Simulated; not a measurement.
# Geometry relaxation of Ta₂N (part 1 of 2)

System: Ta₂N (P-3m1, 3 atoms in the cell).
Method: DFT, PBEsol, PAW with the program's default frozen-core files, scalar-relativistic, no spin polarisation.

The structure derives from a Materials Project entry. It belongs to a series of runs on one base structure; here: reactant 2 relaxed, PAW files. Figures and captions count atoms from 1; the log counts them from 0 in places.

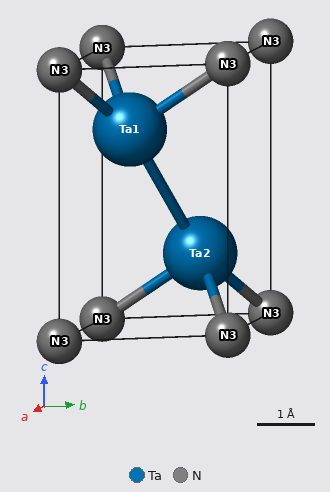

Fig. 1: The input geometry (ball-and-stick view of the cell of the calculation, seen slightly off an axis; atoms are numbered from 1 in the order of the input). Near neighbours in the crystal (not all of them lie inside the picture): Ta has 3 N at 2.18 Å and 12 Ta at 2.99 to 3.11 Å; N has 6 Ta at 2.18 Å.

### Input
```yaml
crystal:
  lattice:
    - [3.112861506, 0.0, 0.0]
    - [-1.556430753, 2.6958171426, 0.0]
    - [0.0, 0.0, 4.869841]
  atoms:
    - { symbol: Ta, position: [0.6666666667, 0.3333333333, 0.745289] }
    - { symbol: Ta, position: [0.3333333333, 0.6666666667, 0.254711] }
    - { symbol: "N", position: [0.0, 0.0, 0.0] }
kpoints:
  mp_grid: { grid: [14, 14, 8] }
scf:
  occupations: { method: fermi_dirac, width: 0.05 }
hamiltonian:
  xc: pbesol
  pseudopotentials: { kind: paw }
output:
  forces: true
  stress: true
  eigenvalues: true
relax:
  f_tol: 0.005
  max_steps: 50
  cell: {}
```

Launch command:
```bash
dft run input.yaml --threads 2 --pin off --max-ram 5120MiB --backend cpu --events-out ev --progress --plain --runs-dir out
```

### Log
```
Engine: dft, x86_64-unknown-linux-gnu
Pseudopotentials: kind: paw
Pseudopotential: Ta, paw, valence charge 13, recommended cutoff 420 eV (normal), Ta.paw
Pseudopotential: N, paw, valence charge 5, recommended cutoff 420 eV (normal), N.paw
Functional definition: PBEsol
  exchange = pbesol_x
  correlation = pbesol_c
Crystal: 3 atoms, lattice volume = 40.866 Å³
Basis set: ecut = 420 eV, 797 PW (Γ), exchange–correlation on 48×48×72 points (8 copies of the dense FFT grid, shifted against one another)
Bands: 20, of which v1, the nominal top of the filled ones, is band 16 counted from 1 (15 counted from 0)
Symmetry: 12 space group operations
Space group: P-3m1 (ITA 164), of the structure as read, at distance tolerance 3.4e-5 Å
k-points: 168 of 1568
Non-local potential: Ta, projectors of the file, l = 0: 3, l = 1: 2, l = 2: 2, l = 3: 1
Non-local potential: N, projectors of the file, l = 0: 2, l = 1: 2, l = 2: 1
PAW form: soft (Blöchl's): semilocal exchange-correlation on the pseudo side does not see the compensation charge
PAW frozen core: Ta, regenerated for the run's functional, and the local potential with it (the file was generated under x = pbe(κ = 0.804, μ = 0.2195149727645171), c = pbe(β = 0.06672455060314922))
PAW frozen core: N, regenerated for the run's functional, and the local potential with it (the file was generated under x = pbe(κ = 0.804, μ = 0.2195149727645171), c = pbe(β = 0.06672455060314922))
PAW one-centre angular grid: Ta, 590 points (default); XC on 64 Gauss nodes
PAW one-centre angular grid: N, 110 points (default); XC on 64 Gauss nodes
Initial density: superposition of atomic densities (neutral atoms: chi_scale 0, normalization atom), corrected by the library's trained network
Initial wavefunctions: pseudopotential atomic-orbital guess
Functional: x = pbesol(κ = 0.804, μ = 0.12345679012345678), c = pbesol(β = 0.046)
SCF iter   1: F=—  HF=-19994.264981 eV  |F-HF|=—  |Δ(HF+E_count)|=         —  Δρ=1.03e-2  dr2=3.66e-2  ethr=1.77e-3  ⟨swp⟩=5.9  Hψ=15327  notcnv=0
preconditioner: auto → Kerker (q_TF=auto, 2.605 Å⁻¹)  [metal: Δε(μ)=0.011 eV  Ē_g=8.283 eV  σ=0.050 eV  W_gap=0.06  n_scr=10 (ndim 8)  ℏωp=22.5 eV  f_vac=0.000  D(μ)=1.06/eV (n_scr^D=2)]
SCF iter   2: F=—  HF=-19994.257120 eV  |F-HF|=—  |Δ(HF+E_count)|=   7.86e-3  Δρ=3.45e-3  dr2=5.26e-3  ethr=1.18e-4  ⟨swp⟩=2.0  Hψ=6014  notcnv=0  defer=2
SCF iter   3: F=—  HF=-19994.256512 eV  |F-HF|=—  |Δ(HF+E_count)|=   6.08e-4  Δρ=2.07e-3  dr2=2.23e-3  ethr=1.70e-5  ⟨swp⟩=1.0  Hψ=3352  notcnv=0  defer=2
SCF iter   4: F=—  HF=-19994.256001 eV  |F-HF|=—  |Δ(HF+E_count)|=   5.11e-4  Δρ=2.33e-4  dr2=3.46e-5  ethr=7.21e-6  ⟨swp⟩=2.0  Hψ=4049  notcnv=0  defer=2
SCF iter   5: F=—  HF=-19994.255999 eV  |F-HF|=—  |Δ(HF+E_count)|=   2.09e-6  Δρ=6.47e-5  dr2=1.41e-6  ethr=1.12e-7  ⟨swp⟩=2.0  Hψ=4617  notcnv=0  defer=2
SCF iter   6: F=-19994.255999 eV  HF=-19994.255999 eV  |F-HF|=2.28e-8  |Δ(HF+E_count)|=   3.13e-7  Δρ=9.39e-6  dr2=4.24e-8  ethr=3.23e-10  ⟨swp⟩=3.9  Hψ=15520  notcnv=0
SCF 1 converged in 6 iterations: F = -19994.255999 eV  dr2 = 4.24e-8
  greatest PAW one-centre occupation: 1.000 electrons in one spin orbital (limit 2), on the Ta atom at site 1 (counted from 0), in its partial waves of l = 0
relax step   1: F+E_penalty+E_count = -19994.25599863 eV  Δ(F+E_penalty+E_count) = +0.000e0 eV  max|allowed force component| = 3.100e-1 eV/Å  Δτ_max = 0.0000 Å  P = -9.176 GPa  Ω = 40.866 Å³  (6 SCF iters, dr2 threshold 1.00e-7 eV, accepted)
Crystal: 3 atoms, lattice volume = 36.947 Å³
Basis set: ecut = 420 eV, 711 PW (Γ), exchange–correlation on 48×48×72 points (8 copies of the dense FFT grid, shifted against one another)
Initial density: handed on by an earlier stage of this run
Initial wavefunctions: those handed on with the density
iter 1 solved again at ethr=5.98e-4 eV; its pass at ethr=3.10e-3 eV (dr2=1.85e-1 eV) is discarded
SCF iter   1: F=—  HF=-19994.077022 eV  |F-HF|=—  |Δ(HF+E_count)|=         —  Δρ=1.26e-2  dr2=1.87e-1  ethr=5.98e-4  ⟨swp⟩=1.0  Hψ=22875  notcnv=0
preconditioner: auto → none  [metal: Δε(μ)=0.028 eV  Ē_g=8.751 eV  σ=0.050 eV  W_gap=0.14  n_scr=8 (ndim 8)  ℏωp=23.7 eV  f_vac=0.000  D(μ)=1.02/eV (n_scr^D=2)]
SCF iter   2: F=—  HF=-19994.034155 eV  |F-HF|=—  |Δ(HF+E_count)|=   4.29e-2  Δρ=5.31e-3  dr2=2.06e-2  ethr=5.98e-4  ⟨swp⟩=3.0  Hψ=6444  notcnv=0
SCF iter   3: F=—  HF=-19994.028445 eV  |F-HF|=—  |Δ(HF+E_count)|=   5.71e-3  Δρ=2.29e-3  dr2=1.04e-3  ethr=6.63e-5  ⟨swp⟩=2.1  Hψ=6233  notcnv=0  defer=10
SCF iter   4: F=—  HF=-19994.028469 eV  |F-HF|=—  |Δ(HF+E_count)|=   2.39e-5  Δρ=3.70e-4  dr2=1.63e-5  ethr=3.37e-6  ⟨swp⟩=2.7  Hψ=5468  notcnv=0  defer=10
SCF iter   5: F=—  HF=-19994.028479 eV  |F-HF|=—  |Δ(HF+E_count)|=   1.02e-5  Δρ=5.16e-5  dr2=3.63e-7  ethr=5.25e-8  ⟨swp⟩=1.9  Hψ=4461  notcnv=0  defer=10
SCF iter   6: F=-19994.028479 eV  HF=-19994.028479 eV  |F-HF|=4.93e-9  |Δ(HF+E_count)|=   1.61e-7  Δρ=5.81e-6  dr2=8.82e-9  ethr=9.68e-10  ⟨swp⟩=5.4  Hψ=13638  notcnv=0
SCF 2 converged in 6 iterations: F = -19994.028479 eV  dr2 = 8.82e-9
relax step   2: F+E_penalty+E_count = -19994.02847923 eV  Δ(F+E_penalty+E_count) = +2.275e-1 eV  max|allowed force component| = 1.824e0 eV/Å  Δτ_max = 0.0593 Å  P = +21.937 GPa  Ω = 36.947 Å³  energy of the carried Pulay correction = +7.367e-3 eV  (6 SCF iters, dr2 threshold 3.00e-7 eV, rejected (line search))
Crystal: 3 atoms, lattice volume = 39.827 Å³
Basis set: ecut = 420 eV, 761 PW (Γ), exchange–correlation on 48×48×72 points (8 copies of the dense FFT grid, shifted against one another)
iter 1 solved again at ethr=6.02e-4 eV; its pass at ethr=3.10e-3 eV (dr2=1.87e-1 eV) is discarded
SCF iter   1: F=—  HF=-19994.340276 eV  |F-HF|=—  |Δ(HF+E_count)|=         —  Δρ=1.16e-2  dr2=1.86e-1  ethr=6.02e-4  ⟨swp⟩=1.0  Hψ=22572  notcnv=0
preconditioner: auto → Kerker (q_TF=auto, 2.617 Å⁻¹)  [metal: Δε(μ)=0.019 eV  Ē_g=8.568 eV  σ=0.050 eV  W_gap=0.09  n_scr=10 (ndim 8)  ℏωp=22.8 eV  f_vac=0.000  D(μ)=0.99/eV (n_scr^D=2)]
SCF iter   2: F=—  HF=-19994.314691 eV  |F-HF|=—  |Δ(HF+E_count)|=   2.56e-2  Δρ=7.25e-3  dr2=7.43e-2  ethr=5.99e-4  ⟨swp⟩=1.8  Hψ=3580  notcnv=0
SCF iter   3: F=—  HF=-19994.295325 eV  |F-HF|=—  |Δ(HF+E_count)|=   1.94e-2  Δρ=2.83e-3  dr2=6.67e-3  ethr=2.40e-4  ⟨swp⟩=2.1  Hψ=5223  notcnv=0
SCF iter   4: F=—  HF=-19994.293968 eV  |F-HF|=—  |Δ(HF+E_count)|=   1.36e-3  Δρ=7.63e-4  dr2=1.73e-4  ethr=2.15e-5  ⟨swp⟩=1.6  Hψ=4853  notcnv=0
SCF iter   5: F=—  HF=-19994.293925 eV  |F-HF|=—  |Δ(HF+E_count)|=   4.39e-5  Δρ=1.12e-4  dr2=5.18e-6  ethr=5.58e-7  ⟨swp⟩=2.1  Hψ=4782  notcnv=0
SCF iter   6: F=—  HF=-19994.293924 eV  |F-HF|=—  |Δ(HF+E_count)|=   5.79e-8  Δρ=2.52e-5  dr2=2.95e-7  ethr=1.67e-8  ⟨swp⟩=2.0  Hψ=4519  notcnv=0
SCF iter   7: F=—  HF=-19994.293925 eV  |F-HF|=—  |Δ(HF+E_count)|=   1.21e-7  Δρ=4.49e-6  dr2=6.10e-9  ethr=9.50e-10  ⟨swp⟩=2.1  Hψ=4236  notcnv=0
SCF iter   8: F=—  HF=-19994.293925 eV  |F-HF|=—  |Δ(HF+E_count)|=   1.47e-9  Δρ=7.20e-7  dr2=1.72e-10  ethr=1.97e-11  ⟨swp⟩=2.9  Hψ=6189  notcnv=0
SCF iter   9: F=-19994.293925 eV  HF=-19994.293925 eV  |F-HF|=1.09e-11  |Δ(HF+E_count)|=  5.09e-11  Δρ=1.21e-7  dr2=5.59e-12  ethr=1.00e-12  ⟨swp⟩=6.2  Hψ=15422  notcnv=0
SCF 3 converged in 9 iterations: F = -19994.293925 eV  dr2 = 5.59e-12
relax step   3: F+E_penalty+E_count = -19994.29392460 eV  Δ(F+E_penalty+E_count) = -3.793e-2 eV  max|allowed force component| = 1.915e-1 eV/Å  Δτ_max = 0.0028 Å  P = -2.109 GPa  Ω = 39.827 Å³  energy of the carried Pulay correction = +1.883e-3 eV  (9 SCF iters, accepted)
Crystal: 3 atoms, lattice volume = 39.572 Å³
iter 1 solved again at ethr=1.31e-6 eV; its pass at ethr=3.10e-3 eV (dr2=4.05e-4 eV) is discarded
SCF iter   1: F=—  HF=-19994.296958 eV  |F-HF|=—  |Δ(HF+E_count)|=         —  Δρ=8.68e-4  dr2=3.74e-4  ethr=1.31e-6  ⟨swp⟩=2.0  Hψ=19950  notcnv=0
preconditioner: auto → Kerker (q_TF=auto, 2.620 Å⁻¹)  [metal: Δε(μ)=0.012 eV  Ē_g=8.548 eV  σ=0.050 eV  W_gap=0.06  n_scr=10 (ndim 8)  ℏωp=22.9 eV  f_vac=0.000  D(μ)=0.99/eV (n_scr^D=2)]
SCF iter   2: F=—  HF=-19994.296895 eV  |F-HF|=—  |Δ(HF+E_count)|=   6.24e-5  Δρ=2.16e-4  dr2=3.34e-5  ethr=1.21e-6  ⟨swp⟩=2.0  Hψ=4312  notcnv=0
SCF iter   3: F=—  HF=-19994.296894 eV  |F-HF|=—  |Δ(HF+E_count)|=   1.64e-6  Δρ=1.09e-4  dr2=1.10e-5  ethr=1.08e-7  ⟨swp⟩=1.6  Hψ=3577  notcnv=0
SCF iter   4: F=—  HF=-19994.296890 eV  |F-HF|=—  |Δ(HF+E_count)|=   3.13e-6  Δρ=1.81e-5  dr2=3.92e-7  ethr=3.55e-8  ⟨swp⟩=2.4  Hψ=4535  notcnv=0
SCF iter   5: F=-19994.296890 eV  HF=-19994.296890 eV  |F-HF|=2.51e-9  |Δ(HF+E_count)|=   1.20e-7  Δρ=4.20e-6  dr2=5.43e-9  ethr=9.68e-10  ⟨swp⟩=5.4  Hψ=13527  notcnv=0
SCF 4 converged in 5 iterations: F = -19994.296890 eV  dr2 = 5.43e-9
relax step   4: F+E_penalty+E_count = -19994.29689029 eV  Δ(F+E_penalty+E_count) = -2.966e-3 eV  max|allowed force component| = 7.095e-2 eV/Å  Δτ_max = 0.0030 Å  P = -0.032 GPa  Ω = 39.572 Å³  energy of the carried Pulay correction = +2.354e-3 eV  (5 SCF iters, dr2 threshold 3.00e-7 eV, accepted)
Crystal: 3 atoms, lattice volume = 39.567 Å³
iter 1 solved again at ethr=4.59e-7 eV; its pass at ethr=3.10e-3 eV (dr2=1.42e-4 eV) is discarded
SCF iter   1: F=—  HF=-19994.297050 eV  |F-HF|=—  |Δ(HF+E_count)|=         —  Δρ=6.19e-4  dr2=1.90e-4  ethr=4.59e-7  ⟨swp⟩=2.4  Hψ=20548  notcnv=0
preconditioner: auto → Kerker (q_TF=auto, 2.620 Å⁻¹)  [metal: Δε(μ)=0.008 eV  Ē_g=8.547 eV  σ=0.050 eV  W_gap=0.04  n_scr=10 (ndim 8)  ℏωp=22.9 eV  f_vac=0.000  D(μ)=1.00/eV (n_scr^D=2)]
SCF iter   2: F=—  HF=-19994.297010 eV  |F-HF|=—  |Δ(HF+E_count)|=   4.01e-5  Δρ=3.58e-4  dr2=7.54e-5  ethr=4.59e-7  ⟨swp⟩=1.2  Hψ=3387  notcnv=0
SCF iter   3: F=—  HF=-19994.296984 eV  |F-HF|=—  |Δ(HF+E_count)|=   2.66e-5  Δρ=9.28e-5  dr2=3.59e-6  ethr=2.43e-7  ⟨swp⟩=2.0  Hψ=4320  notcnv=0
SCF iter   4: F=—  HF=-19994.296983 eV  |F-HF|=—  |Δ(HF+E_count)|=   1.12e-6  Δρ=3.09e-5  dr2=6.99e-7  ethr=1.16e-8  ⟨swp⟩=2.0  Hψ=4578  notcnv=0
SCF iter   5: F=-19994.296982 eV  HF=-19994.296982 eV  |F-HF|=2.59e-8  |Δ(HF+E_count)|=   1.59e-7  Δρ=9.37e-6  dr2=3.86e-8  ethr=9.68e-10  ⟨swp⟩=5.6  Hψ=13866  notcnv=0
SCF 5 converged in 5 iterations: F = -19994.296982 eV  dr2 = 3.86e-8
relax step   5: F+E_penalty+E_count = -19994.29698245 eV  Δ(F+E_penalty+E_count) = -9.215e-5 eV  max|allowed force component| = 8.736e-2 eV/Å  Δτ_max = 0.0006 Å  P = +0.050 GPa  Ω = 39.567 Å³  energy of the carried Pulay correction = +2.363e-3 eV  (5 SCF iters, dr2 threshold 3.00e-7 eV, accepted)
Crystal: 3 atoms, lattice volume = 39.594 Å³
iter 1 solved again at ethr=1.52e-6 eV; its pass at ethr=3.10e-3 eV (dr2=4.70e-4 eV) is discarded
SCF iter   1: F=—  HF=-19994.297347 eV  |F-HF|=—  |Δ(HF+E_count)|=         —  Δρ=6.41e-4  dr2=4.73e-4  ethr=1.52e-6  ⟨swp⟩=2.4  Hψ=19944  notcnv=0
preconditioner: auto → Kerker (q_TF=auto, 2.619 Å⁻¹)  [metal: Δε(μ)=0.029 eV  Ē_g=8.558 eV  σ=0.050 eV  W_gap=0.14  n_scr=10 (ndim 8)  ℏωp=22.9 eV  f_vac=0.000  D(μ)=0.99/eV (n_scr^D=2)]
SCF iter   2: F=—  HF=-19994.297279 eV  |F-HF|=—  |Δ(HF+E_count)|=   6.78e-5  Δρ=3.18e-4  dr2=1.39e-4  ethr=1.52e-6  ⟨swp⟩=1.9  Hψ=3675  notcnv=0
SCF iter   3: F=—  HF=-19994.297249 eV  |F-HF|=—  |Δ(HF+E_count)|=   3.02e-5  Δρ=1.67e-4  dr2=3.76e-5  ethr=4.50e-7  ⟨swp⟩=2.1  Hψ=4222  notcnv=0
SCF iter   4: F=—  HF=-19994.297239 eV  |F-HF|=—  |Δ(HF+E_count)|=   9.25e-6  Δρ=3.98e-5  dr2=4.20e-7  ethr=1.21e-7  ⟨swp⟩=2.0  Hψ=4538  notcnv=0
SCF iter   5: F=-19994.297239 eV  HF=-19994.297239 eV  |F-HF|=2.83e-8  |Δ(HF+E_count)|=   1.12e-7  Δρ=1.01e-5  dr2=3.99e-8  ethr=9.68e-10  ⟨swp⟩=5.5  Hψ=13742  notcnv=0
SCF 6 converged in 5 iterations: F = -19994.297239 eV  dr2 = 3.99e-8
relax step   6: F+E_penalty+E_count = -19994.29723929 eV  Δ(F+E_penalty+E_count) = -2.568e-4 eV  max|allowed force component| = 1.496e-2 eV/Å  Δτ_max = 0.0036 Å  P = +0.022 GPa  Ω = 39.594 Å³  energy of the carried Pulay correction = +2.312e-3 eV  (5 SCF iters, dr2 threshold 3.00e-7 eV, accepted)
iter 1 solved again at ethr=3.08e-8 eV; its pass at ethr=3.10e-3 eV (dr2=9.53e-6 eV) is discarded
SCF iter   1: F=—  HF=-19994.297250 eV  |F-HF|=—  |Δ(HF+E_count)|=         —  Δρ=9.29e-5  dr2=9.67e-6  ethr=3.08e-8  ⟨swp⟩=2.8  Hψ=20034  notcnv=0
preconditioner: auto → Kerker (q_TF=auto, 2.619 Å⁻¹)  [metal: Δε(μ)=0.027 eV  Ē_g=8.552 eV  σ=0.050 eV  W_gap=0.13  n_scr=10 (ndim 8)  ℏωp=22.9 eV  f_vac=0.000  D(μ)=0.99/eV (n_scr^D=2)]
SCF iter   2: F=—  HF=-19994.297250 eV  |F-HF|=—  |Δ(HF+E_count)|=   4.07e-7  Δρ=4.66e-5  dr2=2.86e-6  ethr=3.08e-8  ⟨swp⟩=1.8  Hψ=3699  notcnv=0
SCF iter   3: F=—  HF=-19994.297249 eV  |F-HF|=—  |Δ(HF+E_count)|=   6.84e-7  Δρ=2.43e-5  dr2=7.63e-7  ethr=9.22e-9  ⟨swp⟩=2.1  Hψ=4273  notcnv=0
SCF iter   4: F=-19994.297249 eV  HF=-19994.297249 eV  |F-HF|=4.37e-9  |Δ(HF+E_count)|=   1.86e-7  Δρ=5.44e-6  dr2=8.93e-9  ethr=4.51e-11  ⟨swp⟩=3.7  Hψ=13811  notcnv=0
SCF 7 converged in 4 iterations: F = -19994.297249 eV  dr2 = 8.93e-9
relax step   7: F+E_penalty+E_count = -19994.29724866 eV  Δ(F+E_penalty+E_count) = -9.375e-6 eV  max|allowed force component| = 4.055e-4 eV/Å  Δτ_max = 0.0005 Å  P = -0.002 GPa  Ω = 39.594 Å³  energy of the carried Pulay correction = +2.313e-3 eV  (4 SCF iters, dr2 threshold 1.40e-8 eV, accepted)
Initial wavefunctions: pseudopotential atomic-orbital guess (no wavefunctions were taken with the density)
iter 1 solved again at ethr=5.27e-8 eV; its pass at ethr=3.10e-3 eV (dr2=1.63e-5 eV) is discarded
SCF iter   1: F=—  HF=-19994.295279 eV  |F-HF|=—  |Δ(HF+E_count)|=         —  Δρ=1.27e-4  dr2=1.00e-6  ethr=5.27e-8  ⟨swp⟩=3.7  Hψ=24683  notcnv=0
SCF iter   2: F=—  HF=-19994.295281 eV  |F-HF|=—  |Δ(HF+E_count)|=   2.07e-6  Δρ=6.49e-5  dr2=2.20e-7  ethr=3.23e-9  ⟨swp⟩=2.0  Hψ=4257  notcnv=0
SCF iter   3: F=—  HF=-19994.295281 eV  |F-HF|=—  |Δ(HF+E_count)|=   2.29e-7  Δρ=1.78e-5  dr2=1.61e-8  ethr=7.11e-10  ⟨swp⟩=2.1  Hψ=3863  notcnv=0
SCF iter   4: F=—  HF=-19994.295281 eV  |F-HF|=—  |Δ(HF+E_count)|=   1.73e-8  Δρ=9.01e-7  dr2=1.33e-10  ethr=5.18e-11  ⟨swp⟩=2.0  Hψ=4127  notcnv=0
SCF iter   5: F=-19994.295281 eV  HF=-19994.295281 eV  |F-HF|=3.64e-12  |Δ(HF+E_count)|=  1.09e-11  Δρ=1.40e-7  dr2=1.01e-11  ethr=1.00e-12  ⟨swp⟩=6.4  Hψ=16059  notcnv=0
SCF 8 converged in 5 iterations: F = -19994.295281 eV  dr2 = 1.01e-11
```

Cost: the run behind this (3 atoms in its input) took 25 s of wall time on 2 threads of Intel Xeon Platinum 8488C (Sapphire Rapids), with a peak memory of 0.48 GiB. The host was shared with other jobs. The program was a development build.
